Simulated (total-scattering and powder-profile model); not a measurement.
# CrBr₂: G(r) from the crystal structure

CrBr₂, monoclinic, space group C2/m (No. 12), with a = 7.489 Å, b = 3.662 Å, c = 6.507 Å and β = 96.4° (computed by DFT). G(r) = 4πr(ρ(r) − ρ₀) was simulated for neutrons from the atoms' positions and thermal motion, cut at Q = 35 Å⁻¹ as a measurement would be.

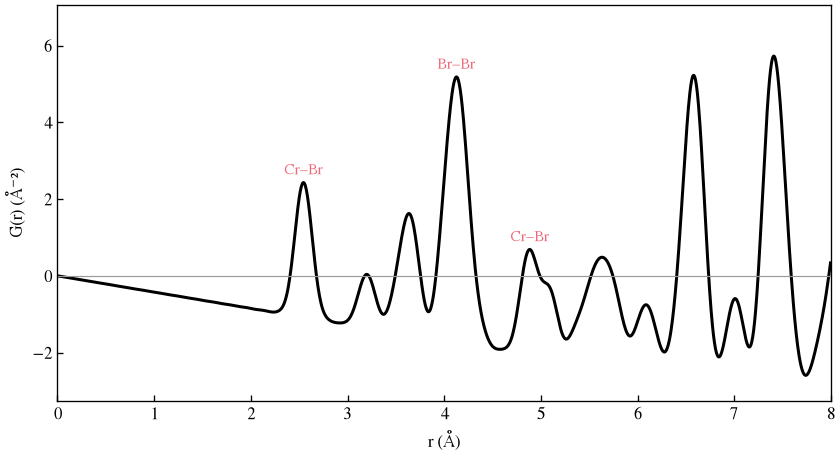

The first peak, at 2.54 Å, comes from Cr–Br pairs: in the structure Cr has four Br neighbours at 2.55 Å. Next come Cr–Br pairs at 3.20 Å. Below the first distance there are no pairs, so G(r) falls along −4πρ₀r, here with ρ₀ = 0.034 atoms/Å³.
